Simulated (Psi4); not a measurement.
# C2H6OS (dimethyl sulfoxide) at TPSSh/def2-SVP

Aim: the vertical ionisation energy of C2H6OS (dimethyl sulfoxide) at TPSSh/def2-SVP, from 2 runs. 

The results are computed with Psi4 1.11.

1 further run of the same task is left out (set aside as unsound or not needed).

**Experimental background.**

From NIST CCCBDB, for the gas: dipole moment 3.96 D.

The results are compared with them further down.

**1. The system as given**

The species is C2H6OS (10 atoms), meant as a singlet with charge 0. SMILES: `CS(C)=O`. The coordinates come from a PBE0-D4/def2-TZVP relaxation.

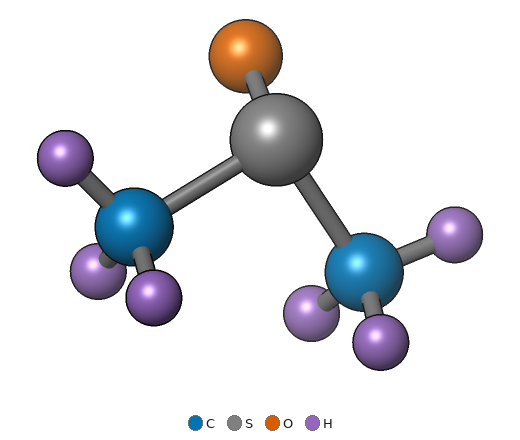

The structure, seen from a chosen angle (carbon blue, sulfur grey, oxygen orange, hydrogen purple).

**2. Energy and gradient at TPSSh/def2-SVP**

Contents of job.py:

```python
import psi4

psi4.set_memory('1600 MB')
psi4.set_num_threads(1)
psi4.core.set_output_file('c2h6os.out', False)

molecule = psi4.geometry("""
C     -0.538550     1.024850    -0.710330
S      0.372860    -0.522470    -0.813650
C      0.684560    -0.688070     0.950140
O     -0.608280    -1.572080    -1.173760
H     -0.871540     1.260960    -1.720890
H     -1.402420     0.887630    -0.057570
H      0.113550     1.818420    -0.341200
H     -0.268360    -0.698370     1.482150
H      1.320930     0.128790     1.295130
H      1.197260    -1.639630     1.089980
units angstrom
symmetry c1
""")

options = {'basis': 'def2-SVP', 'puream': True, 'e_convergence': 1e-09, 'd_convergence': 1e-08, 'scf_type': 'pk', 'dft_radial_points': 99, 'dft_spherical_points': 590}
psi4.set_options(options)

energy_value, wavefunction = psi4.gradient("tpssh", molecule=molecule, return_wfn=True)
psi4.oeprop(wavefunction, "LOWDIN_CHARGES", "MAYER_INDICES", "QUADRUPOLE", title="TPSSH")
print('gradient / Eh bohr^-1')
print(energy_value.np.round(6))
print(f'energy = {wavefunction.energy():.10f} Eh')
```

Started as:

```bash
python job.py
```

c2h6os.out:

```text
gradient() will perform analytic gradient computation.

   => Loading Basis Set <=

    Name: DEF2-SVP
    Role: ORBITAL
    Keyword: BASIS

         ---------------------------------------------------------
                                   SCF
                              RKS Reference
                        1 Threads,   1525 MiB Core
         ---------------------------------------------------------

  ==> Geometry <==

    Molecular point group: c1
    Full point group: C1

    Geometry (in Angstrom), charge = 0, multiplicity = 1:

       Center              X                  Y                   Z               Mass
    ------------   -----------------  -----------------  -----------------  -----------------
         C           -0.590258191064     1.486777963304    -0.195687697180    12.000000000000
         S            0.321151808936    -0.060542036696    -0.299007697180    31.972071174400
         C            0.632851808936    -0.226142036696     1.464782302820    12.000000000000
         O           -0.659988191064    -1.110152036696    -0.659117697180    15.994914619570
         H           -0.923248191064     1.722887963304    -1.206247697180     1.007825032230
         H           -1.454128191064     1.349557963304     0.457072302820     1.007825032230
         H            0.061841808936     2.280347963304     0.173442302820     1.007825032230
         H           -0.320068191064    -0.236442036696     1.996792302820     1.007825032230
         H            1.269221808936     0.590717963304     1.809772302820     1.007825032230
         H            1.145551808936    -1.177702036696     1.604622302820     1.007825032230

  Running in c1 symmetry.

  Rotational constants: A =      0.23531  B =      0.23199  C =      0.14137 [cm^-1]
  Rotational constants: A =   7054.46555  B =   6954.79514  C =   4238.28944 [MHz]
  Nuclear repulsion =  185.060626188869293

  Charge       = 0
  Multiplicity = 1
  Electrons    = 42
  Nalpha       = 21
  Nbeta        = 21

  ==> Algorithm <==

  SCF Algorithm Type is PK.
  DIIS enabled.
  MOM disabled.
  Fractional occupation disabled.
  Guess Type is SAD.
  Energy threshold   = 1.00e-09
  Density threshold  = 1.00e-08
  Integral threshold = 1.00e-12

  ==> Primary Basis <==

  Basis Set: DEF2-SVP
    Blend: DEF2-SVP
    Number of shells: 44
    Number of basis functions: 90
    Number of Cartesian functions: 94
    Spherical Harmonics?: true
    Max angular momentum: 2

  ==> DFT Potential <==

   => LibXC <=

    Version 7.1.2

   => Composite Functional: TPSSH <=

    TPSSh Hyb-GGA Exchange-Correlation Functional

    Deriv               =              1
    GGA                 =           TRUE
    Meta                =           TRUE

    Exchange Hybrid     =           TRUE
    MP2 Hybrid          =          FALSE

   => Exchange Functionals <=

    0.9000   Tao, Perdew, Staroverov & Scuseria

   => Exact (HF) Exchange <=

    0.1000               HF

   => Correlation Functionals <=

    1.0000   Tao, Perdew, Staroverov & Scuseria

   => LibXC Density Thresholds  <==

    XC_HYB_MGGA_XC_TPSSH:  1.00E-15

   => Molecular Quadrature <=

    Radial Scheme          =       TREUTLER
    Pruning Scheme         =           NONE
    Nuclear Scheme         =       TREUTLER

    Blocking Scheme        =         OCTREE
    BS radius alpha        =              1
    Pruning alpha          =              1
    Radial Points          =             99
    Spherical Points       =            590
    Total Points           =         547887
    Total Blocks           =           3899
    Max Points             =            256
    Max Functions          =             89
    Weights Tolerance      =       1.00E-15

  ==> Integral Setup <==

  Using in-core PK algorithm.
   Calculation information:
      Number of atoms:                  10
      Number of AO shells:              44
      Number of primitives:             84
      Number of atomic orbitals:        94
      Number of basis functions:        90

      Integral cutoff                 1.00e-12
      Number of threads:                 1

  Performing in-core PK
  Using 16773120 doubles for integral storage.
  We computed 473669 shell quartets total.
  Whereas there are 490545 unique shell quartets.

  ==> DiskJK: Disk-Based J/K Matrices <==

    J tasked:                  Yes
    K tasked:                  Yes
    wK tasked:                  No
    Memory [MiB]:              500
    Schwarz Cutoff:          1E-12

  Cached 20.0% of DFT collocation blocks in 0.560 [GiB].

  Minimum eigenvalue in the overlap matrix is 4.8552851044E-03.
  Reciprocal condition number of the overlap matrix is 8.7499759598E-04.
    Using symmetric orthogonalization.

  ==> Pre-Iterations <==

  SCF Guess: Superposition of Atomic Densities via on-the-fly atomic UHF (no occupation information).

   -------------------------
    Irrep   Nso     Nmo
   -------------------------
     A         90      90
   -------------------------
    Total      90      90
   -------------------------

  ==> Iterations <==

                        Total Energy        Delta E     RMS |[F,P]|

   @RKS iter SAD:  -552.70631020660812   -5.52706e+02   0.00000e+00
   @RKS iter   1:  -552.55651786057410    1.49792e-01   1.04280e-02 ADIIS/DIIS
   @RKS iter   2:  -551.95421729281748    6.02301e-01   1.64973e-02 ADIIS/DIIS
   @RKS iter   3:  -552.88750708311386   -9.33290e-01   4.46991e-03 ADIIS/DIIS
   @RKS iter   4:  -552.96046319284687   -7.29561e-02   1.28689e-03 ADIIS/DIIS
   @RKS iter   5:  -552.96638797205117   -5.92478e-03   2.14779e-04 ADIIS/DIIS
   @RKS iter   6:  -552.96659164620394   -2.03674e-04   4.69533e-05 DIIS
   @RKS iter   7:  -552.96660122258697   -9.57638e-06   1.10044e-05 DIIS
   @RKS iter   8:  -552.96660169959500   -4.77008e-07   1.86072e-06 DIIS
   @RKS iter   9:  -552.96660171426743   -1.46724e-08   3.05909e-07 DIIS
   @RKS iter  10:  -552.96660171462702   -3.59591e-10   3.59343e-08 DIIS
   @RKS iter  11:  -552.96660171463168   -4.66116e-12   4.43393e-09 DIIS
  Energy and wave function converged.

  ==> Post-Iterations <==

   Electrons on quadrature grid:
      Ntotal   =   41.9999997227 ; deviation = -2.773e-07

    Orbital Energies [Eh]
    ---------------------

    Doubly Occupied:

       1A    -88.793590     2A    -19.001442     3A    -10.151594
       4A    -10.151569     5A     -7.950686     6A     -5.906369
       7A     -5.905229     8A     -5.898587     9A     -0.978366
      10A     -0.769101    11A     -0.700153    12A     -0.576435
      13A     -0.456163    14A     -0.446056    15A     -0.442704
      16A     -0.411568    17A     -0.379309    18A     -0.378178
      19A     -0.334302    20A     -0.244905    21A     -0.203908

    Virtual:

      22A      0.042556    23A      0.049290    24A      0.052307
      25A      0.085923    26A      0.100409    27A      0.111263
      28A      0.122249    29A      0.137383    30A      0.155108
      31A      0.332858    32A      0.383299    33A      0.409456
      34A      0.427312    35A      0.445570    36A      0.494782
      37A      0.583644    38A      0.615618    39A      0.631328
      40A      0.636812    41A      0.638176    42A      0.658083
      43A      0.662646    44A      0.668726    45A      0.677069
      46A      0.706640    47A      0.725794    48A      0.751602
      49A      0.774624    50A      0.858687    51A      0.903024
      52A      1.028440    53A      1.073407    54A      1.074750
      55A      1.088637    56A      1.157643    57A      1.210703
      58A      1.248777    59A      1.307355    60A      1.325853
      61A      1.496489    62A      1.515324    63A      1.517289
      64A      1.736895    65A      1.752287    66A      1.767394
      67A      1.795166    68A      1.827902    69A      1.880390
      70A      1.953201    71A      1.960841    72A      1.960928
      73A      1.986195    74A      2.196514    75A      2.211789
      76A      2.409095    77A      2.423715    78A      2.427115
      79A      2.431709    80A      2.679844    81A      2.691469
      82A      2.694365    83A      2.736011    84A      2.807517
      85A      2.820627    86A      2.904528    87A      2.905892
      88A      2.948620    89A      2.961538    90A      3.357395

    Final Occupation by Irrep:
              A
    DOCC [    21 ]
    NA   [    21 ]
    NB   [    21 ]

  @RKS Final Energy:  -552.96660171463168

   => Energetics <=

    Nuclear Repulsion Energy =            185.0606261888692927
    One-Electron Energy =               -1126.6063609197988171
    Two-Electron Energy =                 431.4647005465945995
    DFT Exchange-Correlation Energy =     -42.8855675302967114
    Empirical Dispersion Energy =           0.0000000000000000
    VV10 Nonlocal Energy =                  0.0000000000000000
    Total Energy =                       -552.9666017146316790

Computation Completed

Properties will be evaluated at   0.000000,   0.000000,   0.000000 [a0]

Properties computed using the SCF density matrix

 Multipole Moments:

 ------------------------------------------------------------------------------------
     Multipole            Electronic (a.u.)      Nuclear  (a.u.)        Total (a.u.)
 ------------------------------------------------------------------------------------

 L = 1.  Multiply by 2.5417464519 to convert [e a0] to [Debye]
 Dipole X            :          0.7364859           -0.2017170            0.5347689
 Dipole Y            :         -3.0941608            4.2392121            1.1450513
 Dipole Z            :         -3.7346769            4.5220328            0.7873560
 Magnitude           :                                                    1.4889761

 ------------------------------------------------------------------------------------

	total time  =         32 seconds =       0.53 minutes

         ------------------------------------------------------------
                                   SCF GRAD
         ------------------------------------------------------------

  ==> Geometry <==

    Molecular point group: c1
    Full point group: C1

    Geometry (in Angstrom), charge = 0, multiplicity = 1:

       Center              X                  Y                   Z               Mass
    ------------   -----------------  -----------------  -----------------  -----------------
         C           -0.590258191064     1.486777963304    -0.195687697180    12.000000000000
         S            0.321151808936    -0.060542036696    -0.299007697180    31.972071174400
         C            0.632851808936    -0.226142036696     1.464782302820    12.000000000000
         O           -0.659988191064    -1.110152036696    -0.659117697180    15.994914619570
         H           -0.923248191064     1.722887963304    -1.206247697180     1.007825032230
         H           -1.454128191064     1.349557963304     0.457072302820     1.007825032230
         H            0.061841808936     2.280347963304     0.173442302820     1.007825032230
         H           -0.320068191064    -0.236442036696     1.996792302820     1.007825032230
         H            1.269221808936     0.590717963304     1.809772302820     1.007825032230
         H            1.145551808936    -1.177702036696     1.604622302820     1.007825032230

  Nuclear repulsion =  185.060626188869293

  ==> Basis Set <==

  Basis Set: DEF2-SVP
    Blend: DEF2-SVP
    Number of shells: 44
    Number of basis functions: 90
    Number of Cartesian functions: 94
    Spherical Harmonics?: true
    Max angular momentum: 2

  ==> DirectJKGrad: Integral-Direct SCF Gradients <==

    Gradient:                    1
    J tasked:                  Yes
    K tasked:                  Yes
    wK tasked:                  No
    Integrals threads:           1
    Schwarz Cutoff:          1E-12

  ==> DFT Potential <==

   => LibXC <=

    Version 7.1.2

   => Composite Functional: TPSSH <=

    TPSSh Hyb-GGA Exchange-Correlation Functional

    Deriv               =              1
    GGA                 =           TRUE
    Meta                =           TRUE

    Exchange Hybrid     =           TRUE
    MP2 Hybrid          =          FALSE

   => Exchange Functionals <=

    0.9000   Tao, Perdew, Staroverov & Scuseria

   => Exact (HF) Exchange <=

    0.1000               HF

   => Correlation Functionals <=

    1.0000   Tao, Perdew, Staroverov & Scuseria

   => LibXC Density Thresholds  <==

    XC_HYB_MGGA_XC_TPSSH:  1.00E-15

   => Molecular Quadrature <=

    Radial Scheme          =       TREUTLER
    Pruning Scheme         =           NONE
    Nuclear Scheme         =       TREUTLER

    Blocking Scheme        =         OCTREE
    BS radius alpha        =              1
    Pruning alpha          =              1
    Radial Points          =             99
    Spherical Points       =            590
    Total Points           =         547887
    Total Blocks           =           3899
    Max Points             =            256
    Max Functions          =             89
    Weights Tolerance      =       1.00E-15

  -Total Gradient:
     Atom            X                  Y                   Z
    ------   -----------------  -----------------  -----------------
       1        0.002210898883    -0.007391289297    -0.001161825049
       2       -0.024092816977    -0.011759677558     0.005613926681
       3       -0.002366182981    -0.000975310578    -0.007371056090
       4        0.021247578425     0.023339589219     0.008431990441
       5        0.001957735586    -0.000809438875     0.005546939843
       6        0.004970305707     0.001036673048    -0.003303083431
       7       -0.003104724993    -0.005062129628    -0.001872339549
       8        0.005372069202     0.000466100575    -0.002757347045
       9       -0.003708934359    -0.004218841636    -0.002687183373
      10       -0.002455668825     0.005379908107    -0.000456492918

	total time  =          5 seconds =       0.08 minutes

Properties will be evaluated at   0.000000,   0.000000,   0.000000 [a0]

Properties computed using the TPSSH density matrix

 Multipole Moments:

 ------------------------------------------------------------------------------------
     Multipole            Electronic (a.u.)      Nuclear  (a.u.)        Total (a.u.)
 ------------------------------------------------------------------------------------

 L = 1.  Multiply by 2.5417464519 to convert [e a0] to [Debye]
 Dipole X            :          0.7364859           -0.2017170            0.5347689
 Dipole Y            :         -3.0941608            4.2392121            1.1450513
 Dipole Z            :         -3.7346769            4.5220328            0.7873560
 Magnitude           :                                                    1.4889761

 L = 2.  Multiply by 1.3450342976 to convert [e a0^2] to [Debye ang]
 Quadrupole XX       :        -80.0387941           55.7967628          -24.2420313
 Quadrupole XY       :         14.0944534          -16.1038180           -2.0093646
 Quadrupole XZ       :        -43.3156704           43.4043245            0.0886541
 Quadrupole YY       :       -150.4675104          125.9497084          -24.5178020
 Quadrupole YZ       :         -2.0164378            0.1840758           -1.8323619
 Quadrupole ZZ       :       -128.7538713          105.4912649          -23.2626063
 Traceless XX        :         39.7145978          -39.9491492           -0.2345514
 Traceless YY        :        -30.7141185           30.2037963           -0.5103221
 Traceless ZZ        :         -9.0004793            9.7453529            0.7448736

 ------------------------------------------------------------------------------------
  Lowdin Charges: (a.u.)
   Center  Symbol    Alpha    Beta     Spin     Total
       1     C     3.09031  3.09031  0.00000 -0.18063
       2     S     7.60492  7.60492  0.00000  0.79016
       3     C     3.09032  3.09032  0.00000 -0.18063
       4     O     4.29762  4.29762  0.00000 -0.59525
       5     H     0.48397  0.48397  0.00000  0.03206
       6     H     0.48692  0.48692  0.00000  0.02616
       7     H     0.48753  0.48753  0.00000  0.02495
       8     H     0.48692  0.48692  0.00000  0.02616
       9     H     0.48753  0.48753  0.00000  0.02494
      10     H     0.48396  0.48396  0.00000  0.03208

  Total alpha = 21.00000, Total beta = 21.00000, Total charge =  0.00000

  Mayer Bond Indices:

  Irrep: 1 Size: 10 x 10

                 1                   2                   3                   4                   5

    1     0.00000000000000     0.88350191402022     0.00529436769083     0.05967779375042     0.96398431431680
    2     0.88350191402022     0.00000000000000     0.88347578471668     1.54658729288619     0.00840994485801
    3     0.00529436769083     0.88347578471668     0.00000000000000     0.05969194156132     0.00893401306731
    4     0.05967779375042     1.54658729288619     0.05969194156132     0.00000000000000     0.00920953344334
    5     0.96398431431680     0.00840994485801     0.00893401306731     0.00920953344334     0.00000000000000
    6     0.95475370242963     0.02643638073359    -0.00122347273595     0.01648582968151    -0.00052914613559
    7     0.95246472325635     0.01361177870587     0.00129352451238     0.02731565290286    -0.00137005666741
    8    -0.00120301954289     0.02642092441493     0.95478437178525     0.01642222096243     0.00089944720628
    9     0.00127632928483     0.01361443453615     0.95246237508584     0.02732320607421     0.00050527107819
   10     0.00893621283827     0.00843425469510     0.96395698032919     0.00924638253548     0.00363592603440

                 6                   7                   8                   9                  10

    1     0.95475370242963     0.95246472325635    -0.00120301954289     0.00127632928483     0.00893621283827
    2     0.02643638073359     0.01361177870587     0.02642092441493     0.01361443453615     0.00843425469510
    3    -0.00122347273595     0.00129352451238     0.95478437178525     0.95246237508584     0.96395698032919
    4     0.01648582968151     0.02731565290286     0.01642222096243     0.02732320607421     0.00924638253548
    5    -0.00052914613559    -0.00137005666741     0.00089944720628     0.00050527107819     0.00363592603440
    6     0.00000000000000    -0.00130375656267     0.00811528343220    -0.00025996298257     0.00089470550982
    7    -0.00130375656267     0.00000000000000    -0.00026376319781     0.00139608517506     0.00050694702909
    8     0.00811528343220    -0.00026376319781     0.00000000000000    -0.00130705660592    -0.00052784430547
    9    -0.00025996298257     0.00139608517506    -0.00130705660592     0.00000000000000    -0.00136554760899
   10     0.00089470550982     0.00050694702909    -0.00052784430547    -0.00136554760899     0.00000000000000

  Atomic Valences:

 #  #
 Irrep: 1
      1:    3.828686338044461
      2:    3.410492709566745
      3:    3.828669886012857
      4:    1.771959853797765
      5:    0.993679247201332
      6:    1.003369563369958
      7:    0.993651135153729
      8:    1.003340564149010
      9:    0.993645134036803
     10:    0.993718017056897
```

The script printed:

```text
gradient / Eh bohr^-1
[[ 0.002211 -0.007391 -0.001162]
 [-0.024093 -0.01176   0.005614]
 [-0.002366 -0.000975 -0.007371]
 [ 0.021248  0.02334   0.008432]
 [ 0.001958 -0.000809  0.005547]
 [ 0.00497   0.001037 -0.003303]
 [-0.003105 -0.005062 -0.001872]
 [ 0.005372  0.000466 -0.002757]
 [-0.003709 -0.004219 -0.002687]
 [-0.002456  0.00538  -0.000456]]
energy = -552.9666017146 Eh
```

Run time: 37 s. Hardware: 1 thread of Intel Xeon 6975P-C (Granite Rapids), shared host; peak memory 0.95 GiB.

(Part 1 of 2 ends here.)
